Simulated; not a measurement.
# Energy along a hop: V_F in NaBF₄

An F vacancy in NaBF₄ (Cmcm), in a supercell of 48 atoms with charge +1. A path for an F atom between two relaxed sites was found by the nudged elastic band method with five images, the highest of which climbs to the saddle (PBEsol). Points are images; the line only guides the eye.

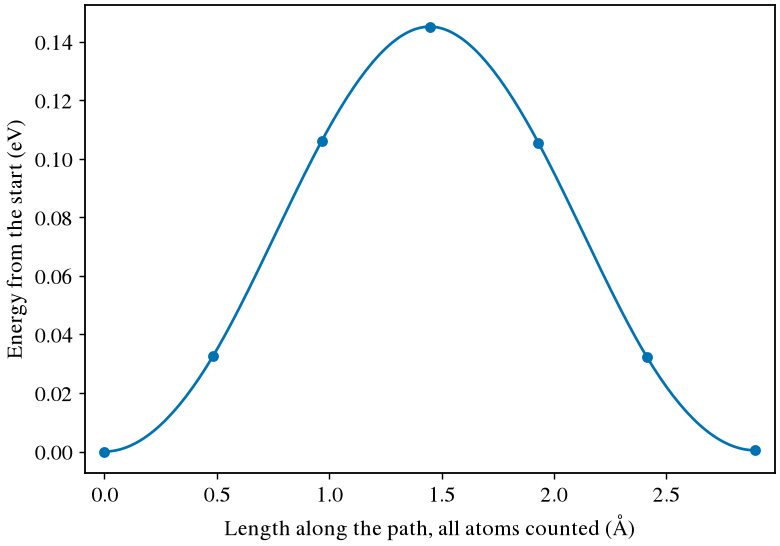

The barrier is 0.15 eV, the same both ways to within 0.01 eV. At the highest image the moving F atom is 1.31 Å from its nearest neighbour, a B atom, against 1.32 Å at the start. With an assumed attempt frequency of 10¹³ per second, that means about 3.6 × 10¹⁰ hops per second at 300 K. No image-charge correction is applied; it largely cancels along a path at fixed charge. Whether NaBF₄ takes this structure at room conditions isn't tested here.

Values given without a source come from calculations.

Cost of the run (nudged elastic band, PBEsol, Na8B8F31, 47 atoms, charge +1, k-mesh 1×1×1, cutoff 420 eV): 7.4 min of wall time on 4 threads of Intel Xeon Platinum 8259CL at 2.50GHz (Skylake/Cascade Lake), shared host.
